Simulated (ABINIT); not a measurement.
Two runs on AlN (P6_3mc).

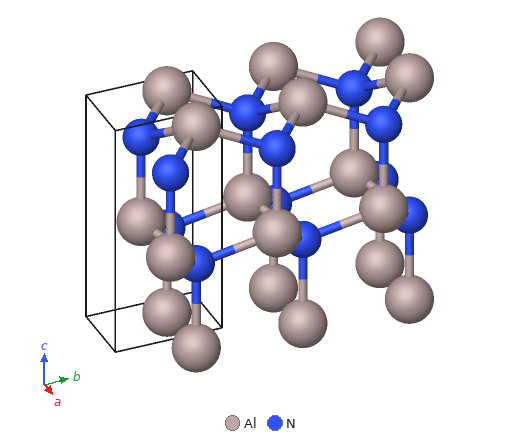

The structure (aluminium light grey, nitrogen blue). 2×3×1 cells are drawn. Some periodic images of atoms are drawn too.

The database entry behind the starting cell differs from later determinations by our own check (inner coordinate u about 0.002 short), so it need not match the best structure at ambient conditions.

It takes space group P6_3mc (No. 186, hexagonal). Conventional cell: a = 3.113 Å, b = 3.113 Å, c = 4.981 Å, α = 90.00°, β = 90.00°, γ = 120.00°. Nearest to Al lie 4 N at 1.89 Å. Nearest to N lie 4 Al at 1.89 Å. Farther neighbours and most contacts between anions are not listed.

```
Al N
1.0
     3.11300    0.00000    0.00000
    -1.55650    2.69594    0.00000
     0.00000    0.00000    4.98100
Al N
2 2
Cartesian
  0.0000 1.7973 0.0000
  1.5565 0.8986 2.4905
  0.0000 1.7973 1.8928
  1.5565 0.8986 4.3833
```

The cell and positions come from the Crystallography Open Database and are kept as given unless a step says otherwise.

The first (ABINIT, G0W0 on PBE, norm-conserving files, 6×6×4 mesh, 102 bands, screening to 125.2 eV, Godby-Needs plasmon pole) moved the gap on the mesh from 4.22 eV to 5.53 eV.

Q: What gap does the second give (ABINIT, G0W0 on PBE, norm-conserving files, 6×6×4 mesh, 158 bands, screening to 170.3 eV, Godby-Needs plasmon pole)?

5.60 eV, that is +0.08 eV from the first. More bands and a higher cutoff deepen the correlation part, unequally for the two edges.

Measured cost of this study's runs, whether or not they are used above (ABINIT, PBE, AlN, 4 atoms, k-mesh 6×6×4, cutoff 36 Ha), all on 4 MPI ranks of Arm Neoverse V1, shared host:

| run | bands | screening cutoff | frequencies | wall time |
| --- | --- | --- | --- | --- |
| SCF | – | – | – | 8.5 s |
| states at fixed density | 775 | – | – | 2.1 min |
| screening | 102 | 4.6 Ha | plasmon pole | 76 s |
| G0W0 self-energy | 102 | 4.6 Ha | plasmon pole | 17 s |
| screening | 158 | 6.3 Ha | plasmon pole | 2.5 min |
| G0W0 self-energy | 158 | 6.3 Ha | plasmon pole | 54 s |

Each time is that of one step. Some steps read the files of earlier runs, which need not all be listed here.

[Paths, hosts, dates, memory and timing lines, banners, echoed tables and standing remarks are left out of the program output.]

[Logs are printed without paths, hosts, clocks, repeated set-up lines and the standing remarks that a program may print on its own settings, such as how far it seeks lower states.]

[Runs of the session that timed out or met a known fault of the program may be left out.]

[Hosts, paths, dates, database ids (printed as entryN), source tags and the programs' standing remarks are cut or masked in the printed files.]

[G0W0 gaps are taken among the corrected bands and points alone; a level outside them can change the order at an edge.]

[Where the unnamed code stands beside ABINIT at settings called matched, ABINIT's density can come from a denser mesh and the files from another edition; pairs whose starting gaps differed by over 0.03 eV were left out, so agreement reads better than it is.]
